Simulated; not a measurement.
# MnRh: spin spirals, part 2 of 2

Aim: the energy of flat spin spirals in MnRh along Γ to R, by the generalised Bloch theorem, without spin-orbit coupling. Methods of the runs shown: PAW.

DFT PBE; a database cell (COD).

## 10. Exchange couplings and spin waves by the force theorem, PAW

Input file input.yaml:

```yaml
crystal:
  lattice:
    - [3.044, 0.0, 0.0]
    - [0.0, 3.044, 0.0]
    - [0.0, 0.0, 3.044]
  atoms:
    - { symbol: Mn, position: [0.0, 0.0, 0.0], spin: 3.5 }
    - { symbol: Rh, position: [0.5, 0.5, 0.5], spin: 0.5 }
magnetization:
  spin_polarized: true
kpoints:
  mp_grid: { grid: [12, 12, 12] }
  band_path:
    path:
      - [0.0, 0.0, 0.0]
      - [0.0, 0.5, 0.0]
      - [0.5, 0.5, 0.0]
      - [0.0, 0.0, 0.0]
      - [0.5, 0.5, 0.5]
      - [0.0, 0.5, 0.0]
      - [0.5, 0.5, 0.5]
      - [0.5, 0.5, 0.0]
    npoints: 8
scf:
  occupations: { method: fermi_dirac, width: 0.05 }
  lower_state_search: "off"
hamiltonian:
  xc: pbe
  pseudopotentials: { kind: paw }
output:
  eigenvalues: false
  eigenstates:
    nscf_kmesh: { grid: [12, 12, 12] }
    top_band: c22
    exchange_couplings: { magnetic: [{ species: Mn }] }
  write_density: true
  write_potential: true
  elf: true
  volumetric_format: npy
```

Command:

```sh
dft run input.yaml --threads 2 --pin off --max-ram 5120MiB --backend cpu --events-out ev --progress --plain --runs-dir out
```

The log of the run, shortened:

```text
settings of this run that can trade accuracy for cost: output.eigenvalues: false. Do not mix this run's numbers with those of runs without the same settings; the input reference describes each key
[...]
Pseudopotentials: kind: paw
Pseudopotential: Mn, paw, valence charge 15, recommended cutoff 420 eV (normal)
Pseudopotential: Rh, paw, valence charge 17, recommended cutoff 420 eV (normal)
Functional definition: PBE
[...]
Crystal: 2 atoms, lattice volume = 28.206 Å³
Basis set: ecut = 420 eV, 515 PW (Γ)
Bands: 22, of which v1, the nominal top of the filled ones, is band 16 counted from 1 (15 counted from 0)
Symmetry: 48 space group operations
Space group: Pm-3m (ITA 221), of the structure as read, at distance tolerance 3.0e-5 Å
Magnetic group: BNS 221.92 (UNI 1594), of the structure as read, at distance tolerance 3.0e-5 Å
k-points: 84 of 1728
[...]
NSCF: frozen V_eff on 84 k-points
Exchange couplings: 0 of 2 parts done
Exchange couplings: 1 of 2 parts done
Exchange couplings: 0 of 4 parts done
Exchange couplings: 1 of 4 parts done
Exchange couplings: 2 of 4 parts done
Exchange couplings: 3 of 4 parts done
SCF converged after 12 iterations
Magnetization: 4.0925 μB (18.0463 up, 13.9537 down)
Absolute magnetization: 4.1644 μB (∫|ρ↑−ρ↓|, with the PAW one-centre terms)
Spin contamination: 0.1217 ħ² per cell (⟨S²⟩ above its minimum at these occupations)
Per-site moments (μB) at R_I (Å): [(3.4744016805393585, 1.0874247982619303), (0.5311864988244989, 1.0874247982619303)]
Free energy (F): -10302.055270 eV
[...]
E sigma→0 (E₀):  -10302.049491 eV
Entropy (-TS):   -0.011558 eV (-5.779 meV/atom)
Fermi energy:    18.335388 eV
[...]
--- Band table (eV; the first three rows and the last of 168) ---
[... band rows left out ...]
[...]
settings of this run that can trade accuracy for cost: output.eigenvalues: false. Do not mix this run's numbers with those of runs without the same settings; the input reference describes each key
```

It took 79 s on 2 threads of Intel Xeon at 2.80GHz (Skylake/Cascade Lake), shared host; peak memory 0.97 GiB.

exchange_couplings.tsv, first 14 rows:

```tsv
# site	partner	cell_1	cell_2	cell_3	displacement_x_ang	displacement_y_ang	displacement_z_ang	distance_ang	coupling_mev
# nscf_kmesh_grid = 12 12 12
# n_bands = 38
# mesh_fermi_ev = 1.833538844804646e1
# occupation_method = fermi_dirac
# smearing_width_ev = 5e-2
# xc_rung = gga
# moments = constrained
# kernel_scale = 1.006814220572647e0
# constrained_moments_mub = 3.491672562540105e0
# turning_moments_mub = 4.126090680654712e0
# field_residual = 8.657730843543597e-3
# moved_by_upper_bands = 1.746367993898125e-2
# mean_field_moved_by_upper_bands = 4.240722238564172e-3
# mean_field_temperature_k = 3.951082281079312e2
# mean_field_q_frac = 8.333333333333333e-2 -5e-1 -5e-1
0	0	-1	0	0	-3.043999999999997e0	0e0	0e0	3.043999999999997e0	-5.408570096655097e0
0	0	0	-1	0	0e0	-3.043999999999997e0	0e0	3.043999999999997e0	-5.4085700966550965e0
0	0	0	0	-1	0e0	0e0	-3.043999999999997e0	3.043999999999997e0	-5.4085700966550965e0
0	0	0	0	1	0e0	0e0	3.044e0	3.044e0	-5.4085700966550965e0
0	0	0	1	0	0e0	3.044e0	0e0	3.044e0	-5.408570096655096e0
0	0	1	0	0	3.044e0	0e0	0e0	3.044e0	-5.408570096655095e0
0	0	-1	-1	0	-3.043999999999997e0	-3.043999999999997e0	0e0	4.304866083863697e0	2.6773303520546515e-1
0	0	-1	0	-1	-3.043999999999997e0	0e0	-3.043999999999997e0	4.304866083863697e0	2.6773303520546626e-1
0	0	-1	0	1	-3.043999999999997e0	0e0	3.044e0	4.3048660838637e0	2.677330352054632e-1
0	0	-1	1	0	-3.043999999999997e0	3.044e0	0e0	4.3048660838637e0	2.6773303520546365e-1
0	0	0	-1	-1	0e0	-3.043999999999997e0	-3.043999999999997e0	4.304866083863697e0	2.67733035205466e-1
0	0	0	-1	1	0e0	-3.043999999999997e0	3.044e0	4.3048660838637e0	2.6773303520546493e-1
0	0	0	1	-1	0e0	3.044e0	-3.043999999999997e0	4.3048660838637e0	2.6773303520546504e-1
0	0	0	1	1	0e0	3.044e0	3.044e0	4.304866083863701e0	2.677330352054639e-1
```

magnons.tsv, first 8 rows:

```tsv
# q_1	q_2	q_3	n_points	least_cost_mev	mode	energy_mev	sense
# nscf_kmesh_grid = 12 12 12
# whole_turn_by_bands_mev = 2.0141000007068538e1
# magnetic_atoms = 0
# least_rotation_mev = -2.3644515335640353e1
# least_rotation_q_frac = 8.333333333333333e-2 -5e-1 -5e-1
# least_rotation_pattern = 1e0 0e0
0e0	0e0	0e0	1	0e0	1	0e0	1
0e0	0e0	8.333333333333333e-2	6	6.544602930452989e0	1	6.344604069064732e0	1
0e0	0e0	1.6666666666666666e-1	6	2.5161069626831118e1	1	2.4392163502173595e1	1
0e0	0e0	2.5e-1	6	5.250412247566262e1	1	5.0899630220760415e1	1
0e0	0e0	3.333333333333333e-1	6	8.44890086867235e1	1	8.190707885587923e1	1
0e0	0e0	4.166666666666667e-1	6	1.0637140919292649e2	1	1.0312076725957743e2	1
0e0	0e0	-5e-1	3	1.1287333785212158e2	1	1.0942400115570052e2	1
0e0	8.333333333333333e-2	8.333333333333333e-2	12	1.2465538216629223e1	1	1.208459937642596e1	1
```

In short: total moment 4.09 μB; site moments Mn1 3.47, Rh2 0.53 μB; no gap.

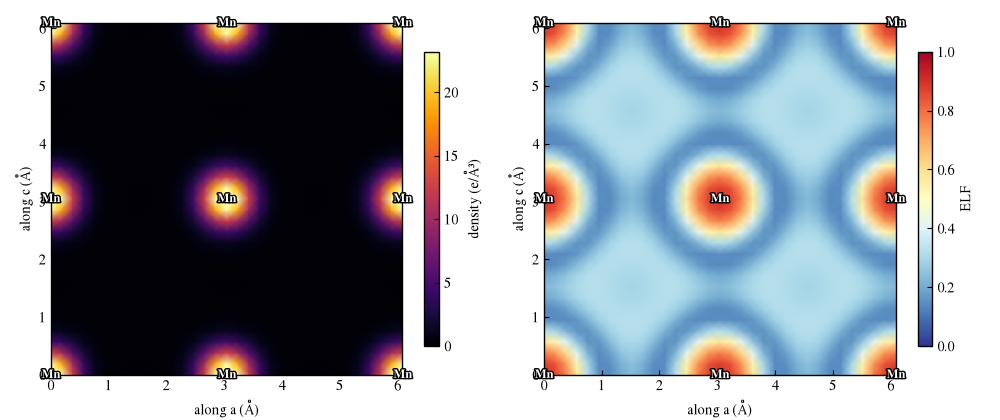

Density (left) and ELF (right) in a lattice plane of the grid's cell (edges 3.04 and 3.04 Å, at 0.000 of the third edge), which holds Mn. Only atoms in the plane are labelled; the density scale stops at 23.19 e/Å³. Both are smooth fields of the valence electrons: close to the nuclei they are not physical.

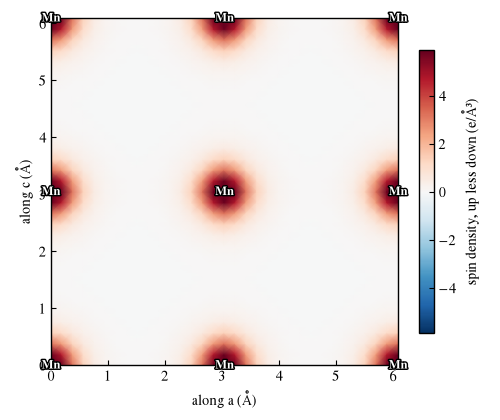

Spin density in a lattice plane of the grid's cell (edges 3.04 and 3.04 Å, at 0.000 of the third edge), which holds Mn.

## 11. All runs together

Free energies are per magnetic atom (1 in the cell), from each method's spiral at q = 0. Moments are those in the frame that turns with the spiral.

```
                                    run  method  energy from the method's reference (meV/magnetic atom)  total moment (μB)  largest site moment (μB)  cycles  time
    0 of Γ–R, q = (0.000, 0.000, 0.000)     PAW                                                     0.0               4.09                      3.47      13  16 s
0.167 of Γ–R, q = (0.083, 0.083, 0.083)     PAW                                                    11.6               4.06                      3.51      14  38 s
0.333 of Γ–R, q = (0.167, 0.167, 0.167)     PAW                                                     9.1               3.91                      3.58      16  52 s
  0.5 of Γ–R, q = (0.250, 0.250, 0.250)     PAW                                                    -6.0               3.63                      3.58      16  48 s
0.667 of Γ–R, q = (0.333, 0.333, 0.333)     PAW                                                     0.6               3.34                      3.57      16  52 s
0.833 of Γ–R, q = (0.417, 0.417, 0.417)     PAW                                                    38.2               3.15                      3.55      17  57 s
    1 of Γ–R, q = (0.500, 0.500, 0.500)     PAW                                                    76.1               2.96                      3.54      16  52 s
```

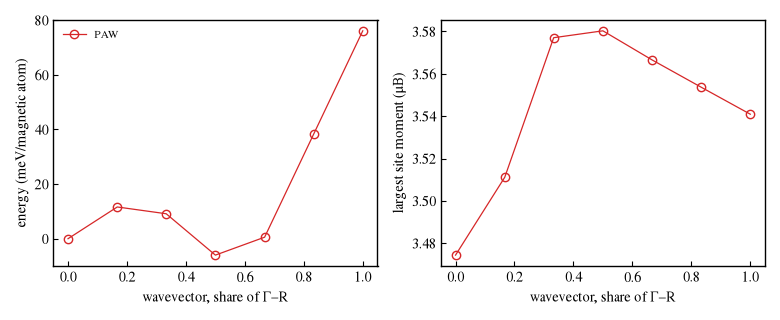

Energy and moment of the spiral against its wavevector.

## 12. Summary of results

This closing draws on all 2 parts.

| quantity | value |
| --- | --- |
| lowest of the spirals run (PAW) | 0.5 of Γ–R, -6.0 meV |
| energy at 1 of Γ–R (PAW) | +76.1 meV |

What this shows: By PAW a spiral at 0.5 of Γ–R lies 6.0 meV a magnetic atom under q = 0, so at this level and mesh the ferromagnet isn't the lowest state. The magnetic state is the one reached from the start moments in this cell; it needn't be the ground state. The k mesh (12×12×12) wasn't tested for convergence.
